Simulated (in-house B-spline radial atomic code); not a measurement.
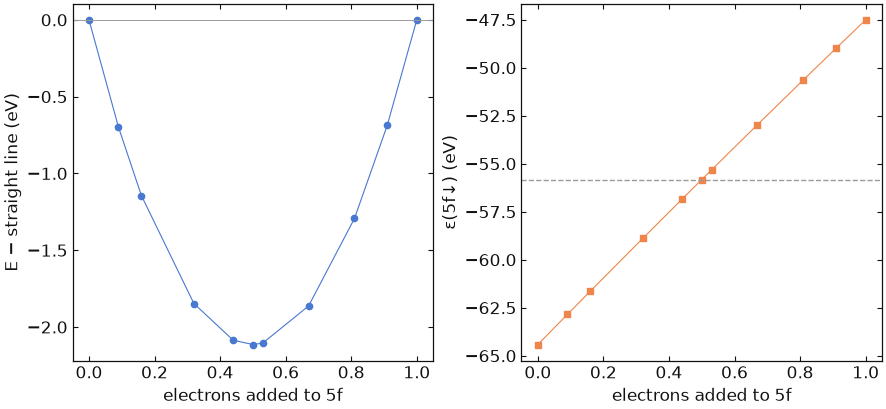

Level of theory: scalar-relativistic (spin-free one-electron X2C) r2SCAN, spin-polarised, spherical fractional occupations, Fermi nucleus, basis-set limit. Computed with an in-house B-spline radial code. The occupation of the 5f shell is varied from Es⁵⁺ ([Rn] 5f8 (high spin)) to Es⁴⁺ ([Rn] 5f9 (high spin)), with spherical fractional occupations. The plot shows the total energy less the straight line between the end points, and the eigenvalue of 5f↓ (the dashed line is minus the energy to take the whole electron out).

**Is the energy convex or concave in the occupation, and by how much?**

The curve is convex (below the straight line), with the largest deviation among the points computed, −2.11 eV, at 0.5. The end points differ by 55.9 eV, the energy to take the electron out. The eigenvalue, which is the slope of the energy (Janak's theorem), moves from −64.4 eV at 0 to −47.5 eV at 1; for a straight line it would stay constant, and a parabola would sag by an eighth of this change, scaled to a whole electron, 2.11 eV. Convexity is the mark of the delocalisation error, which puts fractional charges too low; for p, d and f shells the spherical spreading of the fraction adds to it.

Run times: 11 timed runs behind this needed 0.36 to 0.52 s of wall time each (median 0.36 s), on one thread (processor not recorded).
